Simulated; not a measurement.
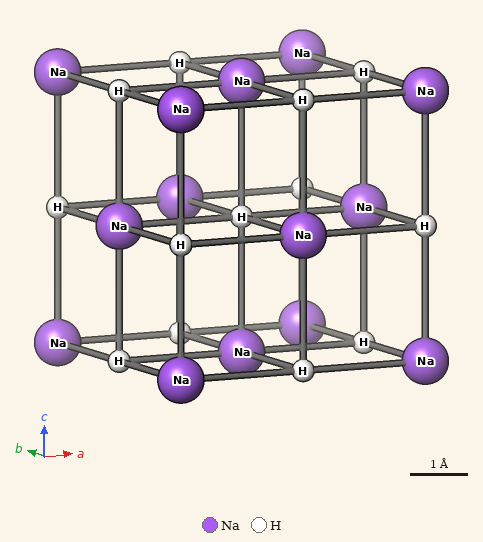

Figure 1. The input geometry (ball-and-stick view of the cell 4 times as large as that of the calculation, set on its symmetry axes, seen at an oblique angle). Near neighbours in the crystal (not all of them lie inside the picture): Na has 6 H at 2.44 Å; H has 6 Na at 2.44 Å.

NaH: single-point calculation

- system: NaH (2 atoms in the cell)
- method: DFT PBE, scalar-relativistic, plane waves, PAW, no spin polarisation

The structure derives from an entry of the Crystallography Open Database. It belongs to a series of runs on one base structure; here: volume 14.588 Å³/atom.

### What the program printed
```
Engine: dft, aarch64-unknown-linux-gnu
Pseudopotentials: kind: paw
Pseudopotential: Na, paw, valence charge 9, recommended cutoff 420 eV (normal), Na.paw
Pseudopotential: H, paw, valence charge 1, recommended cutoff 420 eV (normal), H.paw
Functional definition: PBE
  parameter kappa = 0.804
  parameter beta = 0.06672455060314922
  exchange = pbe_x(kappa = kappa, mu = beta*pi^2/3)
  correlation = pbe_c(beta = beta)
Crystal: 2 atoms, lattice volume = 29.177 Å³
Basis set: ecut = 420 eV, 537 PW (Γ), exchange–correlation on 48×48×48 points (8 copies of the dense FFT grid, shifted against one another)
Bands: 9, of which v1, the nominal top of the filled ones, is band 5 counted from 1 (4 counted from 0)
Symmetry: 48 space group operations
Space group: Fm-3m (ITA 225), of the structure as read, at distance tolerance 3.1e-5 Å
k-points: 72 of 1728
Non-local potential: Na, projectors of the file, l = 0: 3, l = 1: 2, l = 2: 1
Non-local potential: H, projectors of the file, l = 0: 2, l = 1: 1
PAW form: soft (Blöchl's): semilocal exchange-correlation on the pseudo side does not see the compensation charge
PAW one-centre angular grid: Na, 110 points (default); XC on 64 Gauss nodes
PAW one-centre angular grid: H, 110 points (default); XC on 64 Gauss nodes
Initial density: superposition of atomic densities (neutral atoms: chi_scale 0, normalization atom), corrected by the library's trained network
Initial wavefunctions: pseudopotential atomic-orbital guess
Functional: x = pbe(κ = 0.804, μ = 0.2195149727645171), c = pbe(β = 0.06672455060314922)
SCF iter   1: F=—  HF=-1502.678380 eV  |F-HF|=—  |Δ(HF+E_count)|=         —  Δρ=4.30e-4  dr2=3.76e-5  ethr=1.77e-3  ⟨swp⟩=5.2  Hψ=4240  notcnv=0
preconditioner: auto → none  [insulator: Δε(μ)=3.696 eV  Ē_g=10.898 eV  σ=0.050 eV  W_gap=1.00  n_scr=8 (ndim 8)  ℏωp=9.7 eV  f_vac=0.000  D(μ)=0.00/eV (n_scr^D=0)  ε∞_Penn≈1.8]
SCF iter   2: F=—  HF=-1502.678221 eV  |F-HF|=—  |Δ(HF+E_count)|=   1.59e-4  Δρ=3.33e-4  dr2=2.47e-5  ethr=3.76e-7  ⟨swp⟩=2.5  Hψ=1623  notcnv=0
SCF iter   3: F=—  HF=-1502.678247 eV  |F-HF|=—  |Δ(HF+E_count)|=   2.56e-5  Δρ=7.32e-5  dr2=6.58e-7  ethr=2.47e-7  ⟨swp⟩=2.0  Hψ=720  notcnv=0
iter 4 did not close the SCF: its close was put off for the readings that it lacked (scf_convergence_deferred on its scf_iter line)
SCF iter   4: F=-1502.678250 eV  HF=-1502.678249 eV  |F-HF|=3.63e-7  |Δ(HF+E_count)|=   2.70e-6  Δρ=2.61e-5  dr2=8.84e-8  ethr=6.58e-9  ⟨swp⟩=2.1  Hψ=738  notcnv=0
iter 5 did not close the SCF: its close was put off for the readings that it lacked (scf_convergence_deferred on its scf_iter line)
SCF iter   5: F=-1502.678250 eV  HF=-1502.678250 eV  |F-HF|=3.43e-10  |Δ(HF+E_count)|=   4.01e-7  Δρ=2.14e-6  dr2=9.82e-10  ethr=8.84e-10  ⟨swp⟩=2.5  Hψ=851  notcnv=0
SCF iter   6: F=-1502.678250 eV  HF=-1502.678250 eV  |F-HF|=2.68e-10  |Δ(HF+E_count)|=  1.71e-11  Δρ=1.35e-6  dr2=4.68e-10  ethr=9.82e-12  ⟨swp⟩=1.3  Hψ=1677  notcnv=0
SCF 1 converged in 6 iterations: F = -1502.678250 eV  dr2 = 4.68e-10
  greatest PAW one-centre occupation: 0.999 electrons in one spin orbital (limit 2), on the Na atom at site 0 (counted from 0), in its partial waves of l = 0
```

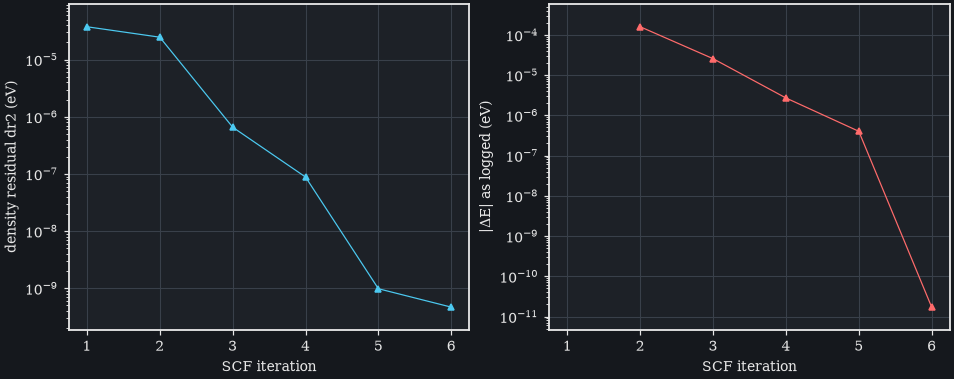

Figure 2. Convergence of the self-consistent field: density residual dr2 and size of the energy change against the SCF iteration. The residual falls at every step.

```
SCF converged after 6 iterations
Free energy (F): -1502.678250 eV
Harris-Foulkes:  -1502.678250 eV  (|F-HF|=2.68e-10)
Internal energy: -1502.678250 eV  (E = F + TS)
E sigma→0 (E₀):  -1502.678250 eV
Fermi energy:    2.511722 eV
--- Per-component energies (eV) ---
  E_band       = -229.334404
  E_kinetic    = 133.944465
  E_local      = -1339.712523  (includes V_loc(G=0)·N_el)
  E_nonlocal   = 116.492651
  E_hartree    = 481.036110
  E_xc         = -48.079833
  E_vxc        = -61.834259  (∫ρ·V_xc dr)
  E_paw        = -263.560204  (= ΣΔE_a)
  E_vpaw       = -40.295677  (= ΣTr[D̂ρ^β])
  E_aug_tail   = -0.001230  (compensation charges beyond the density's cutoff)
  E_ewald      = -582.797686
  E_smearing   = -0.000000  (= −TS)
  E_closure    = 0.000000  (closes the sum)
  Σ components = -1502.678250   (vs F -1502.678250, Δ=0.00e0)
--- Forces (eV/Å), atoms counted from 1 ---
  atom   1  Na    -0.00000000     0.00000000     0.00000000
  atom   2  H      0.00000000    -0.00000000     0.00000000
  max |Σ_I F_I| component: 1.08e-30 eV/Å
--- Stress (GPa, compression-positive) ---
       -0.740229      -0.000000       0.000000
        0.000000      -0.740229       0.000000
        0.000000      -0.000000      -0.740229
  P = ⅓ Tr σ = -0.7402 GPa (-7.402 kbar)
--- Band table (eV; the first three rows and the last of 72) ---
  k-point 0: bands = ["-49.6244", "-21.5071", "-21.5071", "-21.5071", "-2.8588", "10.7892", "16.0087", "16.0087", "16.0087"]
  k-point 1: bands = ["-49.6241", "-21.5127", "-21.5078", "-21.5078", "-2.7426", "10.4185", "14.2581", "15.5075", "15.5075"]
  k-point 2: bands = ["-49.6230", "-21.5281", "-21.5096", "-21.5096", "-2.4012", "9.3085", "12.7758", "14.8977", "14.8977"]
  k-point 71: bands = ["-49.6169", "-21.5585", "-21.5585", "-21.5372", "0.6582", "6.5990", "6.5990", "8.8346", "16.6335"]
```

The run was set up as follows.

### Input
```yaml
crystal:
  lattice:
    - [0.0, 2.4434395499, 2.4434395499]
    - [2.4434395499, 0.0, 2.4434395499]
    - [2.4434395499, 2.4434395499, 0.0]
  atoms:
    - { symbol: Na, position: [0.0, 0.0, 0.0] }
    - { symbol: H, position: [0.5, 0.5, 0.5] }
basis:
  ecutwfc: 420
  ecutrho_ratio: 4
kpoints:
  mp_grid: { grid: [12, 12, 12] }
hamiltonian:
  xc: pbe
scf:
  occupations: { method: gaussian, width: 0.05 }
output:
  forces: true
  stress: true
  eigenvalues: true
```

Launch command:
```bash
dft run input.yaml --threads 8 --pin off --max-ram 15360MiB --backend cpu --events-out ev --progress --plain --runs-dir out
```

### Results in brief

| quantity | value |
| --- | --- |
| outcome | converged |
| space group (tolerance 0.01 Å) | Fm-3m (225) |
| electrons treated | 10 |
| free energy | −1502.6782 eV |
| Fermi energy | 2.512 eV |
| gap on the k-point mesh | 3.71 eV |
| pressure | −0.74 GPa |
| largest force (length of the vector) | under 0.001 eV/Å |
| hardware | 8 threads of Arm Neoverse V1, 24 GiB of memory available, shared host |
| peak memory | 0.28 GiB |

Time and hardware: the PBE single point behind this (2 atoms in its input) took 0.33 s (wall time) on 8 threads of Arm Neoverse V1. The machine was shared, and the program was a development build.
